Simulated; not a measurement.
# Mg_i (8-fold void) (−1) in a 54-atom cell of MgO (Fm-3m), part 2 of 3

Aim: the structure, spin and electronic states of Mg_i (8-fold void) in MgO (Fm-3m) with charge −1. The model is a cell of 54 host atoms with 1 Mg put in.

Plane-wave PAW DFT, r2SCAN; relaxation and single points of a defect supercell at fixed charge in a uniform background.

So far: The structure; Relaxation, r2SCAN.

## Step 2: Relaxation, r2SCAN (continued)

Level of this step: plane-wave PAW DFT, r2SCAN; relaxation of all atoms of a defect supercell at fixed charge in a uniform background; PAW set soft_1.

Step by step:

```
step  energy less that of the first step (eV)  largest force component (eV/Å)
   1                                   0.0000                          6.3546
   2                                  -4.9403                          3.7143
   3                                  -7.6006                          2.0109
   4                                  -8.6114                          0.8686
   5                                  -8.7204                          0.5482
   6                                  -8.8265                          0.5120
   7                                  -9.0230                          0.2694
   8                                  -9.0978                          0.1276
   9                                  -9.1096                          0.0287
  10                                  -9.1103                          0.0156
```

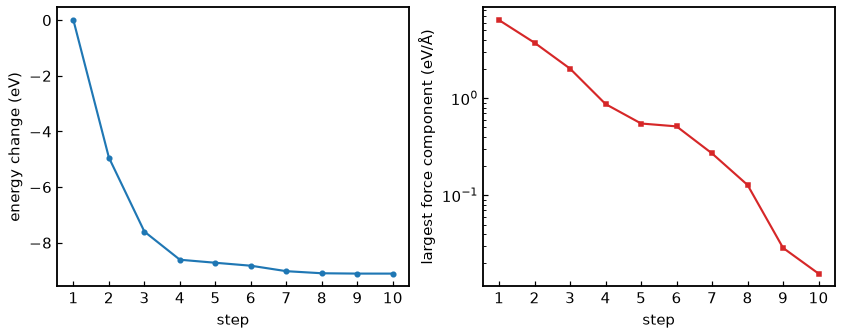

Energy and largest force along the relaxation.

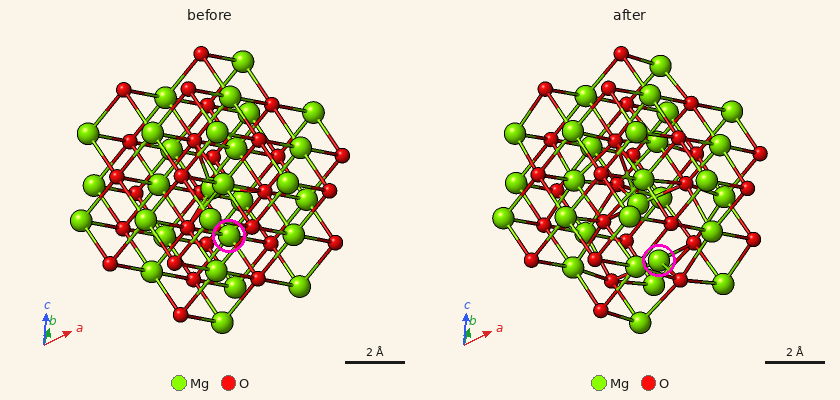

Before and after: the atoms that start within 5 Å of the centre. Mg29, which moves most, is ringed if it is among them.

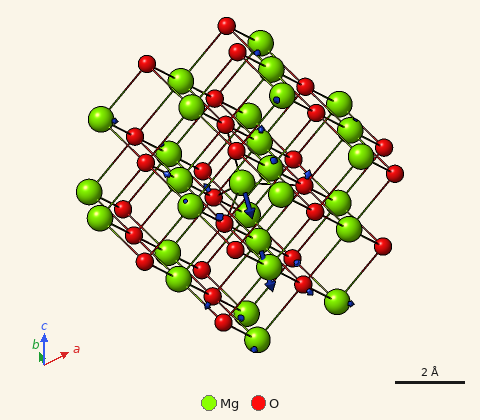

Displacements in the relaxation from the typed sites near the centre, exaggerated, the mean shift taken out; the longest in the cell stands for 1.07 Å.

The atoms that moved most (Å, from the sites as typed, ahead of the random displacement, the mean shift of all atoms taken out):

```
atom      dx      dy      dz  length
Mg29  -0.619  -0.621   0.615   1.071
Mg55  -0.396  -0.395   0.398   0.686
  O6   0.073   0.070  -0.233   0.254
 O12   0.232   0.060  -0.073   0.251
 O24   0.060   0.232  -0.071   0.250
Mg25   0.144   0.144   0.047   0.210
Mg19  -0.047   0.143  -0.144   0.208
 Mg7   0.143  -0.046  -0.144   0.208
```

The largest force component ends at 0.0156 eV/Å, within the tolerance of 0.02 eV/Å. The energy fell by 9.11 eV, counted from the randomly displaced start.

Neighbours of Mg55 at the end:

```
atom  distance (Å)
 O24         1.875
 O12         1.875
  O6         1.875
Mg29         2.207
Mg25         2.357
Mg19         2.358
 Mg7         2.359
  O2         2.463
```

## Step 3: Levels and charges at this geometry

The relaxed structure is kept and the sampling changed to a 2×2×2 shifted mesh. This run also reports how far each state near the gap is spread, and the spin density at the nuclei.

The sampling is now a 2×2×2 shifted mesh.

Input file qm1_M1.point/input.yaml:

```yaml
crystal:
  checkpoint: "../qm1_M1.relax.run"
  host: checkpoint
total_charge: -1
basis:
  ecutwfc: 500
  xc_grid: 2
hamiltonian:
  xc: r2scan
  pseudopotentials: { kind: paw, paw: { folder: soft_1 } }
kpoints:
  mp_grid: { grid: [2, 2, 2], shift: [0.5, 0.5, 0.5] }
magnetization:
  spin_polarized: true
  initial_magnetization: 1
  spin_locking: { lock_magnetization: hard }
scf:
  occupations: { method: fermi_dirac, width: 0.01 }
  max_iter: 80
output:
  forces: true
  eigenvalues: true
  charged_corrections:
    epsilon: 3.24
    static_epsilon: 10.37
    defect_position: [0.25, 0.25, 0.916667]
  eigenstates: { localisation: true }
  populations: true
  efg: {}
checkpoint:
  read: "../qm1_M1.relax.run"
  write: "../qm1_M1.point.run"
  compress: false
  write_wavefunctions: false
  write_every: 100000
```

The run is started by

```bash
$ dft run input.yaml --threads 4 --pin off --max-ram 7536MiB --backend cpu --events-out ev --progress --plain --runs-dir out
```

Numbers of over 12 decimals in the logs are rounded to 6 here.

Log:

```text
[...]
crystal.checkpoint: the structure is that of <dir>, a `relax` run, at its step 10: its result, under r2scan at a charge of -1 e; 55 atoms read, 0 with a starting moment; crystal.structure_sha256 for this input is
[...]
Crystal: 55 atoms, lattice volume = 502.776 Å³
Basis set: ecut = 500 eV, 12675 PW (Γ), exchange–correlation on 144×144×144 points (8 copies of the dense FFT grid, shifted against one another)
Bands: 277, of which v1, the nominal top of the filled ones, is band 222 counted from 1 (221 counted from 0)
Symmetry: 1 space group operations
[...]
k-points: 4 of 8 (time reversal used)
[...]
Stability of the state it starts from, as read at its close in the collinear treatment: not read, because the mixer in use, unlike msr1, does not test its closes by its own steps (another_mixer); its run was given moments
Starting moments: Σ|m| = 1 μB on 55 of 55 sites; this step starts from the density that it was given
[...]
SCF iter  12: F=-69353.759942 eV  HF=-69353.759942 eV  |F-HF|=6.05e-9  |Δ(HF+E_count)|=   6.24e-8  Δρ=8.87e-7 (↑8.24e-7 ↓8.87e-7)  dr2=1.04e-8  dr2_τ=1.48e-10  dr2_m=2.05e-10  M=1.000 μB ∫|m|=1.039 μB  ethr=1.03e-11  ⟨swp⟩=4.8  Hψ=7323  notcnv=0
SCF 1 converged in 12 iterations: F = -69353.759942 eV  dr2 = 1.04e-8
[...]
this state was not tested for a lower state beside it, because the mixer in use, unlike msr1, does not test its closes by its own steps (another_mixer; see scf.mixing.algorithm and scf.lower_state_search)
SCF converged after 12 iterations
Magnetization: 1.0000 μB (222.0000 up, 221.0000 down)
Absolute magnetization: 1.0352 μB (∫|ρ↑−ρ↓|, with the PAW one-centre terms)
[...]
Per-site moments (μB) at R_I (Å): [(0.0028024, 0.798470), (0.010812, 0.881567), (0.00649914, 0.859475), [... 52 left out ...]
Free energy (F): -69353.759942 eV
[...]
Internal energy: -69353.759942 eV  (E = F + TS)
E sigma→0 (E₀):  -69353.759942 eV
Fermi energy:    15.017194 (↑ 15.349889, ↓ 14.489842) eV
[...]
--- Forces (eV/Å), atoms counted from 1 ---
  atom   1  Mg     0.03629939     0.03525270     0.09542023
  atom   2  O      0.10316998     0.10970911    -0.00932611
  [... 3 atoms left out ...]
  atom   6  O      0.00632767     0.02143792    -0.52882682
  atom   7  Mg    -0.10847953    -0.01666197     0.11155090
  [... 4 atoms left out ...]
  atom  12  O      0.52573160     0.17703815     0.00197947
  [... 6 atoms left out ...]
  atom  19  Mg    -0.00905542    -0.10683030     0.10998332
  [... 3 atoms left out ...]
  atom  23  Mg     0.18110043     0.03330393     0.18544642
  atom  24  O      0.17653056     0.52112858    -0.00849290
  atom  25  Mg    -0.13133258    -0.13076838    -0.02671311
  [... 3 atoms left out ...]
  atom  29  Mg     0.18802753     0.19778287    -0.14622877
  [... 25 atoms left out ...]
  atom  55  Mg    -0.18727472    -0.19359273     0.14341574
  max |Σ_I F_I| component: 5.59e-3 eV/Å
--- PAW observables at the nuclei: V_zz in 10²¹ V/m², potentials from the cell's mean, atoms counted from 1 ---
  [... 2 lines on atoms farther from the defect left out ...]
  atom   2  O  V_zz =    +0.985200   η = 0.1347   by run symmetry: allowed
            electrostatic potential = -624.551215 V   contact ρ = 2155.112455 e/Å³   contact ρ_s (e/Å³): all electrons +0.959588, valence +0.927890
  [... 6 lines on atoms farther from the defect left out ...]
  atom   6  O  V_zz =    -4.267928   η = 0.0895   by run symmetry: allowed
[...]
atom   7  Mg V_zz =    +0.913590   η = 0.8856   by run symmetry: allowed
[...]
atom  12  O  V_zz =    -4.262398   η = 0.1704   by run symmetry: allowed
[...]
atom  19  Mg V_zz =    +0.922744   η = 0.8526   by run symmetry: allowed
[...]
atom  23  Mg V_zz =    -0.172262   η = 0.9205   by run symmetry: allowed
[...]
atom  24  O  V_zz =    -4.252451   η = 0.1702   by run symmetry: allowed
[...]
atom  25  Mg V_zz =    +0.971630   η = 0.7581   by run symmetry: allowed
[...]
atom  29  Mg V_zz =    +1.554299   η = 0.1631   by run symmetry: allowed
[...]
atom  55  Mg V_zz =    +1.547831   η = 0.1343   by run symmetry: allowed
[...]
--- Charged-cell corrections in eV (Makov–Payne, q = -1.000 e, ε = 3.240 of the electrons, 10.370 with the ions) ---
[...]
E_corr1          = +0.807157  (monopole, q²α_M/2εL)
  F Makov-Payne    = n/a  (the rows are of the electrons' constant alone; dft place-levels tells what screens the charge)
[...]
--- Band table (eV; the first three rows and the last of 8) ---
[...]
[... further k-points left out ...]
--- Löwdin populations: 55 sites ---
  site symbol       q [e]    m [muB]
     0     Mg      8.4530     0.0160
     1      O      7.4292     0.0120
  [... 3 atoms left out ...]
     5      O      7.4574     0.0154
     6     Mg      8.4692     0.0188
  [... 4 atoms left out ...]
    11      O      7.4571     0.0157
  [... 6 atoms left out ...]
    18     Mg      8.4698     0.0191
  [... 3 atoms left out ...]
    22     Mg      8.4773     0.0069
    23      O      7.4570     0.0157
    24     Mg      8.4668     0.0123
  [... 3 atoms left out ...]
    28     Mg      8.8896     0.0688
  [... 25 atoms left out ...]
    54     Mg      8.8897     0.0689
  spilling = 0.009128 (of n_electrons = 443.000000)
```

Run time: 3.1 min. Hardware: 4 threads of Intel Xeon Platinum 8259CL at 2.50GHz (Skylake/Cascade Lake), shared host; peak memory 4 GiB.

Under r2SCAN at a 2×2×2 shifted mesh the largest force component on this structure is 0.53 eV/Å, so it isn't at rest in these settings.

States next to the filling edge at the first k-point, on the run's own zero (eigenstates.tsv). The participation number counts the atoms that a state is spread over, of 55; bands count from 0.

```
spin  band  energy (eV)  occupation  participation  largest share on  share
down   215        7.589        1.00           17.0               O10   0.11
down   216        7.649        1.00           24.0                O6   0.07
down   217        7.725        1.00           19.1                O6   0.11
down   218        7.894        1.00           28.6               O52   0.05
down   219        7.988        1.00           24.5                O6   0.07
down   220       13.508        1.00           24.5              Mg29   0.11
down   221       14.946        0.00           25.9              Mg29   0.11
down   222       15.886        0.00           41.4              Mg29   0.05
down   223       16.230        0.00           26.8              Mg55   0.07
down   224       16.327        0.00           43.0               O28   0.04
down   225       16.633        0.00           46.5               O26   0.05
  up   216        7.623        1.00           24.5                O6   0.07
  up   217        7.695        1.00           19.5                O6   0.10
  up   218        7.870        1.00           28.5               O52   0.05
  up   219        7.958        1.00           24.8                O6   0.07
  up   220       13.227        1.00           16.2              Mg29   0.15
  up   221       14.675        1.00           31.3              Mg29   0.10
  up   222       15.787        0.00           42.1              Mg29   0.05
  up   223       16.095        0.00           25.2              Mg55   0.07
  up   224       16.244        0.00           42.6              Mg29   0.04
  up   225       16.539        0.00           46.4               O26   0.05
  up   226       16.632        0.00           48.4                O4   0.03
```

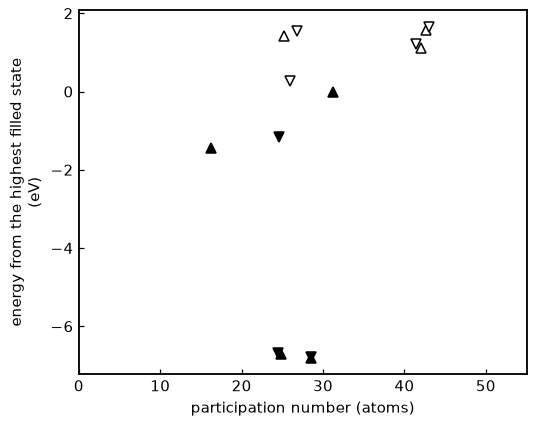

States next to the filling edge at the first k-point: energy against spread. Filled marks are occupied, open marks empty; triangles up and down are the spins.

Löwdin populations of the atoms near the centre, and their excess over far atoms of the same element, which can also hold differences between inequivalent host sites (the log counts sites from 0):

```
atom  distance from the centre (Å)  electrons  excess
Mg55                          0.68      8.890   0.425
  O2                          1.78      7.429  -0.015
  O6                          1.89      7.457   0.013
 O12                          1.89      7.457   0.013
 O24                          1.89      7.457   0.013
Mg19                          2.02      8.470   0.005
 Mg7                          2.02      8.469   0.004
Mg25                          2.02      8.467   0.002
```

The atoms' spheres hold 0.43 of the 1 μB, none over 0.02 μB.

Contact couplings A = (2/3) μ0 ge μB gN μN ρs / (2S h), for each element's most abundant magnetic isotope:

```
atom  isotope  distance from the centre (Å)  contact spin density (e/Å³)  A (MHz)
 O50      17O                          5.48                         1.10    -99.0
 O26      17O                          5.35                        0.965    -86.7
  O2      17O                          1.78                        0.960    -86.2
 O32      17O                          3.52                        0.803    -72.1
 O14      17O                          3.52                        0.797    -71.6
 O44      17O                          3.52                        0.796    -71.5
 O38      17O                          3.52                        0.791    -71.1
 O36      17O                          3.49                        0.787    -70.7
 O16      17O                          4.57                        0.784    -70.4
 O48      17O                          3.49                        0.776    -69.7
```

[end of part 2 of 3]

[Logs are printed without paths, hosts, clocks, repeated set-up lines and the standing remarks that a program may print on its own settings, such as how far it seeks lower states.]

[Hosts, paths, dates, database ids (printed as entryN), source tags and the programs' standing remarks are cut or masked in the printed files.]

[A defect's name tells the site on which it was built; relaxed atoms can leave that site.]

[For some hosts the program warned that the k-mesh of the response run may be too coarse for force constants and the static dielectric constant; such warnings are not shown here.]
